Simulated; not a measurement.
# Neighbours in LaFeO₃, shell by shell

LaFeO₃ (space group Pm3̄m, No. 221); a = 3.808 Å. This is the relaxed structure, by PBEsol.

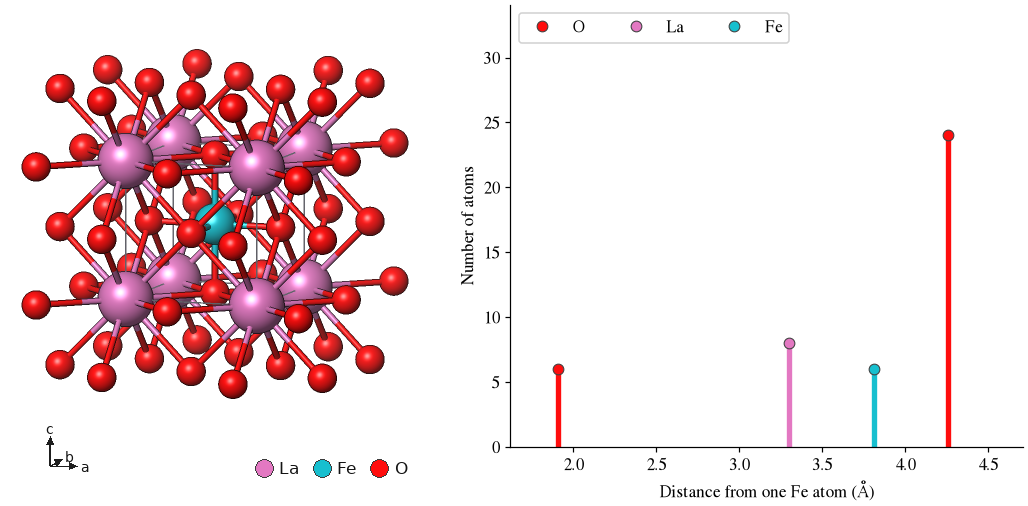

Counting outward from one Fe, the atoms come in shells: 6 O at 1.90 Å, 8 La at 3.30 Å, 6 Fe at 3.81 Å and 24 O at 4.26 Å. These are the distances at which a pair distribution function of the crystal peaks. The nearest other Fe atoms lie 3.81 Å away, 2.00 times as far as the first shell.

```
distance (Å)  element  atoms
       1.904        O      6
       3.298       La      8
       3.808       Fe      6
       4.258        O     24
```

Run time: 34 s on 4 threads of Arm Neoverse V2, shared host (cell relaxation, PBEsol, spin-polarised, LaFeO3, 5 atoms, k-mesh 12×12×12, cutoff 420 eV).
